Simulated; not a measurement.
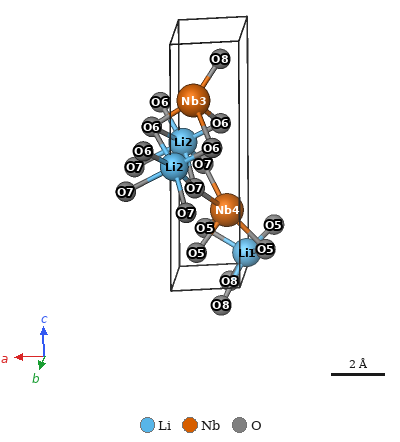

**Figure 1.** The input geometry (ball-and-stick view of the cell of the calculation, set on other vectors, seen at an oblique angle; bonded neighbours outside the cell are drawn too; atoms are numbered from 1 in the order of the input). An atom can appear more than once, as a periodic image.

**Single-point calculation, with input and output: LiNbO$_{2}$**

System: LiNbO$_{2}$ (8 atoms in the cell).
Method: DFT LDA, scalar-relativistic, plane waves, PAW, no spin polarisation.

The structure derives from an entry of the Crystallography Open Database. It belongs to a series of runs on one base structure; here: all atoms moved at random, sigma 0.15 A a component, cell strained at random, sigma 0.03. Figures and captions count atoms from 1; the log counts them from 0 in places.

## Output
```
Engine: dft, x86_64-unknown-linux-gnu
Pseudopotentials: kind: paw
Pseudopotential: Li, paw, valence charge 3, recommended cutoff 420 eV (normal), Li.paw
Pseudopotential: Nb, paw, valence charge 13, recommended cutoff 420 eV (normal), Nb.paw
Pseudopotential: O, paw, valence charge 6, recommended cutoff 420 eV (normal), O.paw
Functional definition: SPW92
  exchange = slater_x
  correlation = pw_c
Crystal: 8 atoms, lattice volume = 71.274 Å³
Basis set: ecut = 420 eV, 1383 PW (Γ)
Bands: 36, of which v1, the nominal top of the filled ones, is band 28 counted from 1 (27 counted from 0)
Symmetry: 1 space group operations
Space group: P1 (ITA 1), of the structure as read, at distance tolerance 4.1e-5 Å
k-points: 148 of 288 (time reversal used)
Non-local potential: Li, projectors of the file, l = 0: 3, l = 1: 2, l = 2: 1
Non-local potential: Nb, projectors of the file, l = 0: 3, l = 1: 2, l = 2: 2, l = 3: 1
Non-local potential: O, projectors of the file, l = 0: 2, l = 1: 2, l = 2: 1
PAW form: soft (Blöchl's): semilocal exchange-correlation on the pseudo side does not see the compensation charge
PAW frozen core: Nb, regenerated for the run's functional, and the local potential with it (the file was generated under x = pbe(κ = 0.804, μ = 0.2195149727645171), c = pbe(β = 0.06672455060314922))
PAW frozen core: O, regenerated for the run's functional, and the local potential with it (the file was generated under x = pbe(κ = 0.804, μ = 0.2195149727645171), c = pbe(β = 0.06672455060314922))
PAW one-centre angular grid: Li, 110 points (default); XC on 64 Gauss nodes
PAW one-centre angular grid: Nb, 590 points (default); XC on 64 Gauss nodes
PAW one-centre angular grid: O, 110 points (default); XC on 64 Gauss nodes
Initial density: superposition of atomic densities (neutral atoms: chi_scale 0, normalization atom), corrected by the library's trained network
Initial wavefunctions: pseudopotential atomic-orbital guess
Functional: x = slater, c = lda
SCF iter   1: F=—  HF=-11516.374959 eV  |F-HF|=—  |Δ(HF+E_count)|=         —  Δρ=2.15e-2  dr2=4.98e-1  ethr=1.77e-3  ⟨swp⟩=6.6  Hψ=24426  notcnv=0  defer=5
preconditioner: auto → Resta (q_TF=auto, 2.621 Å⁻¹)  ε∞=6.3  [insulator: Δε(μ)=0.182 eV  Ē_g=11.513 eV  σ=0.050 eV  W_gap=0.99  n_scr=18 (ndim 8)  ℏωp=26.4 eV  f_vac=0.002  D(μ)=0.02/eV (n_scr^D=0)  ε∞_Penn≈6.3]
SCF iter   2: F=—  HF=-11516.279038 eV  |F-HF|=—  |Δ(HF+E_count)|=   9.59e-2  Δρ=8.45e-3  dr2=9.69e-2  ethr=8.89e-4  ⟨swp⟩=2.0  Hψ=7464  notcnv=0  defer=97
preconditioner: auto → Kerker (q_TF=auto, 2.621 Å⁻¹)  [metal: Δε(μ)=0.012 eV  Ē_g=11.559 eV  σ=0.050 eV  W_gap=0.14  n_scr=18 (ndim 8)  ℏωp=26.4 eV  f_vac=0.001  D(μ)=1.37/eV (n_scr^D=4)]
SCF iter   3: F=—  HF=-11516.262555 eV  |F-HF|=—  |Δ(HF+E_count)|=   1.65e-2  Δρ=2.58e-3  dr2=5.46e-3  ethr=1.73e-4  ⟨swp⟩=2.5  Hψ=8752  notcnv=0  defer=168
SCF iter   4: F=—  HF=-11516.261379 eV  |F-HF|=—  |Δ(HF+E_count)|=   1.18e-3  Δρ=9.03e-4  dr2=1.51e-3  ethr=9.76e-6  ⟨swp⟩=1.5  Hψ=7064  notcnv=0  defer=152
SCF iter   5: F=—  HF=-11516.261027 eV  |F-HF|=—  |Δ(HF+E_count)|=   3.52e-4  Δρ=3.08e-4  dr2=4.46e-4  ethr=2.70e-6  ⟨swp⟩=1.3  Hψ=6159  notcnv=0  defer=152
SCF iter   6: F=—  HF=-11516.260940 eV  |F-HF|=—  |Δ(HF+E_count)|=   8.70e-5  Δρ=1.91e-4  dr2=1.49e-4  ethr=7.96e-7  ⟨swp⟩=2.0  Hψ=5634  notcnv=0  defer=152
SCF iter   7: F=—  HF=-11516.260920 eV  |F-HF|=—  |Δ(HF+E_count)|=   2.03e-5  Δρ=5.38e-5  dr2=2.12e-5  ethr=2.66e-7  ⟨swp⟩=1.7  Hψ=5372  notcnv=0  defer=152
SCF iter   8: F=—  HF=-11516.260918 eV  |F-HF|=—  |Δ(HF+E_count)|=   2.25e-6  Δρ=2.43e-5  dr2=3.87e-6  ethr=3.79e-8  ⟨swp⟩=1.8  Hψ=5412  notcnv=0  defer=152
SCF iter   9: F=—  HF=-11516.260917 eV  |F-HF|=—  |Δ(HF+E_count)|=   5.31e-7  Δρ=1.11e-5  dr2=8.57e-7  ethr=6.91e-9  ⟨swp⟩=2.0  Hψ=5798  notcnv=0  defer=152
SCF iter  10: F=—  HF=-11516.260917 eV  |F-HF|=—  |Δ(HF+E_count)|=   1.32e-7  Δρ=5.25e-6  dr2=1.13e-7  ethr=1.53e-9  ⟨swp⟩=2.5  Hψ=7056  notcnv=0  defer=152
SCF iter  11: F=-11516.260917 eV  HF=-11516.260917 eV  |F-HF|=8.47e-9  |Δ(HF+E_count)|=   1.53e-8  Δρ=1.94e-6  dr2=1.01e-8  ethr=1.79e-10  ⟨swp⟩=9.3  Hψ=17764  notcnv=0
SCF 1 converged in 11 iterations: F = -11516.260917 eV  dr2 = 1.01e-8
  greatest PAW one-centre occupation: 1.001 electrons in one spin orbital (limit 2), on the Li atom at site 0 (counted from 0), in its partial waves of l = 0
```

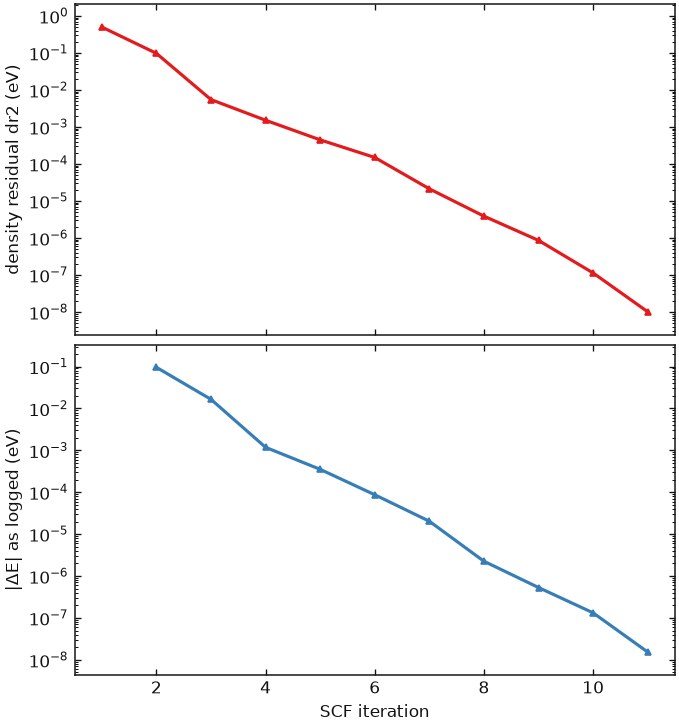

**Figure 2.** Convergence of the self-consistent field: density residual dr2 and size of the energy change against the SCF iteration. The residual falls at every step.

```
SCF converged after 11 iterations
Free energy (F): -11516.260917 eV
Harris-Foulkes:  -11516.260917 eV  (|F-HF|=8.47e-9)
Internal energy: -11516.258726 eV  (E = F + TS)
E sigma→0 (E₀):  -11516.259822 eV
Entropy (-TS):   -0.002191 eV (-0.274 meV/atom)
Fermi energy:    14.385537 eV
--- Per-component energies (eV) ---
  E_band       = -287.481437
  E_kinetic    = 1557.461556
  E_local      = -3167.204670  (includes V_loc(G=0)·N_el)
  E_nonlocal   = 381.747236
  E_hartree    = 1085.727774
  E_xc         = -669.107609
  E_vxc        = -837.695852  (∫ρ·V_xc dr)
  E_paw        = -6557.018071  (= ΣΔE_a)
  E_vpaw       = -393.257897  (= ΣTr[D̂ρ^β])
  E_aug_tail   = 0.010120  (compensation charges beyond the density's cutoff)
  E_ewald      = -4149.114135
  E_core_change = 1.239075  (= ΣΔE_core)
  E_smearing   = -0.002191  (= −TS)
  E_closure    = -0.000000  (closes the sum)
  Σ components = -11516.260917   (vs F -11516.260917, Δ=0.00e0)
--- Forces (eV/Å), atoms counted from 1 ---
  atom   1  Li     0.11581663    -0.49525993    -2.89596291
  atom   2  Li     0.74678505    -0.30018392    -0.78478760
  atom   3  Nb     0.47939856     3.76074967     5.46332838
  atom   4  Nb     3.36962126    -1.95881348    -2.33725463
  atom   5  O      0.03950919     1.00433636     2.10417415
  atom   6  O      0.14556366    -1.99749885    -2.35764021
  atom   7  O     -3.29424322     1.47710697     1.77051886
  atom   8  O     -1.60244986    -1.49044034    -0.96243993
  max |Σ_I F_I| component: 6.39e-5 eV/Å
--- Stress (GPa, compression-positive) ---
       29.845742       6.519400     -18.954683
        6.519400      10.173635       6.569128
      -18.954683       6.569129      18.671236
  P = ⅓ Tr σ = 19.5635 GPa (195.635 kbar)
--- Band table (eV; the first three rows and the last of 148) ---
  k-point 0: bands = ["-41.8876", "-41.0884", "-30.7088", "-29.9964", "-18.5869", "-17.8017", "-17.4361", "-17.1589", "-16.5832", "-16.4410", "-6.6356", "-5.9329", "-5.1905", "-3.5119", "5.6053", "6.9523", "7.8464", "7.9455", "8.2966", "8.6896", "8.7452", "9.0170", "9.7221", "10.6530", "11.3249", "11.9355", "13.3011", "13.9225", "14.0919", "15.1822", "15.6724", "15.7512", "16.3561", "16.7560", "17.0090", "18.6032"]
  k-point 1: bands = ["-41.8876", "-41.0884", "-30.7088", "-29.9964", "-18.5869", "-17.8018", "-17.4361", "-17.1589", "-16.5832", "-16.4410", "-6.6236", "-5.9682", "-5.1591", "-3.5211", "5.7245", "6.6502", "7.8284", "7.9816", "8.3639", "8.7367", "8.8796", "9.1647", "9.7330", "10.3492", "11.2983", "11.9475", "13.3766", "13.9665", "14.0469", "15.1995", "15.6819", "15.7415", "16.3412", "16.7613", "16.9962", "18.6359"]
  k-point 2: bands = ["-41.8734", "-41.0746", "-30.7061", "-29.9930", "-18.5637", "-17.7816", "-17.5191", "-17.2063", "-16.6399", "-16.5057", "-6.5612", "-5.8896", "-5.2144", "-3.4908", "5.7008", "7.0311", "7.6736", "7.8734", "8.1875", "8.5986", "8.7062", "9.0368", "9.5573", "10.6282", "11.2852", "11.6749", "13.1266", "14.0112", "14.2467", "15.2519", "15.6664", "15.8539", "16.4175", "16.8811", "17.2450", "18.7183"]
  k-point 147: bands = ["-41.6486", "-40.8481", "-30.6640", "-29.9464", "-19.1425", "-18.3748", "-18.0409", "-17.5003", "-17.2773", "-16.6830", "-6.1523", "-5.6709", "-5.1398", "-3.1691", "5.7181", "6.3789", "6.6390", "6.9670", "7.9176", "8.1716", "8.5059", "8.7693", "9.1446", "9.4005", "10.3944", "11.0601", "11.7576", "13.7216", "16.7384", "17.0508", "17.3393", "17.8630", "18.3679", "18.5748", "18.6268", "20.4627"]
```

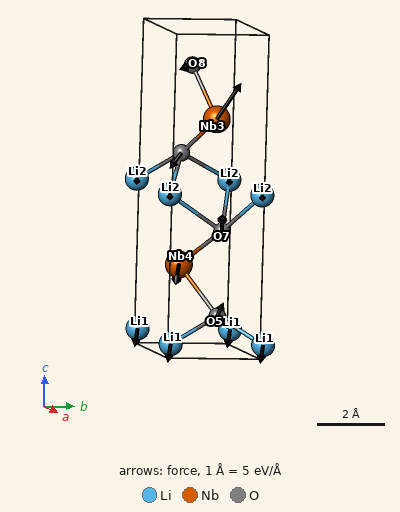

**Figure 3.** Forces on the atoms as black arrows (ball-and-stick view of the cell of the calculation, set on other vectors, seen slightly off an axis; atoms are numbered from 1 in the order of the input). The largest act on Nb3 (6.65 eV/Å); Nb4 (4.54 eV/Å); O7 (4.02 eV/Å); O6 (3.09 eV/Å), among others. The geometry is not a stationary point of this energy.

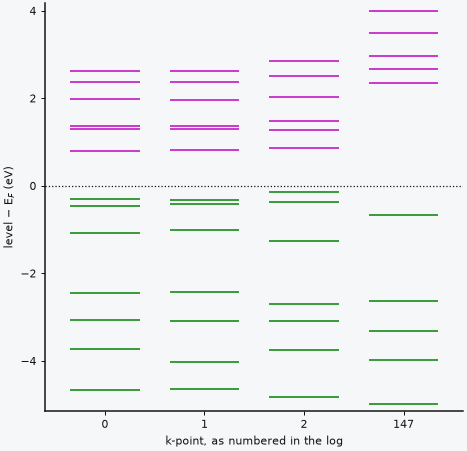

**Figure 4.** Kohn–Sham levels near the Fermi level (dotted) at the few k-points that the log prints; levels within 0.02 eV of each other stand side by side. The system is metallic on the full mesh.

This output came from the following input.

## The input
```yaml
crystal:
  lattice:
    - [2.7762861494, -0.1101960353, 0.1093102206]
    - [-1.4835756407, 2.598058286, -0.0588806601]
    - [0.3894194691, -0.0173823895, 10.1258663516]
  atoms:
    - { symbol: Li, position: [0.0458881743, 0.0247226122, 0.0447438131] }
    - { symbol: Li, position: [-0.0588415371, -0.0029460244, 0.5028049838] }
    - { symbol: Nb, position: [0.2798754237, 0.5629070739, 0.7253287742] }
    - { symbol: Nb, position: [0.6259347787, 0.3633309573, 0.2545350708] }
    - { symbol: O, position: [0.3166003501, 0.6472312225, 0.1156793102] }
    - { symbol: O, position: [0.6763684548, 0.3236071891, 0.6035881641] }
    - { symbol: O, position: [0.3534456296, 0.6629803861, 0.3789987378] }
    - { symbol: O, position: [0.7607287259, 0.4181665832, 0.8743211459] }
basis:
  ecutwfc: 420
kpoints:
  mp_grid: { grid: [12, 12, 2] }
hamiltonian:
  xc: lda
scf:
  occupations: { method: gaussian, width: 0.05 }
output:
  forces: true
  stress: true
  eigenvalues: true
```

Command:
```bash
dft run input.yaml --threads 2 --pin off --max-ram 5120MiB --backend cpu --events-out ev --progress --plain --runs-dir out
```

## Key numbers

| quantity | value |
| --- | --- |
| outcome | converged |
| space group (tolerance 0.01 Å) | P1 (1) |
| electrons treated | 56 |
| free energy | −11516.2609 eV |
| Fermi energy | 14.386 eV |
| gap on the k-point mesh | none (metallic) |
| pressure | 19.56 GPa |
| largest force (length of the vector) | 6.650 eV/Å |
| hardware | 2 threads of Oxide Virtual Turin-like (Zen 5), 32 GiB of memory available, shared host |
| wall time | 16 s (CPU time 30 s) |
| peak memory | 0.56 GiB |
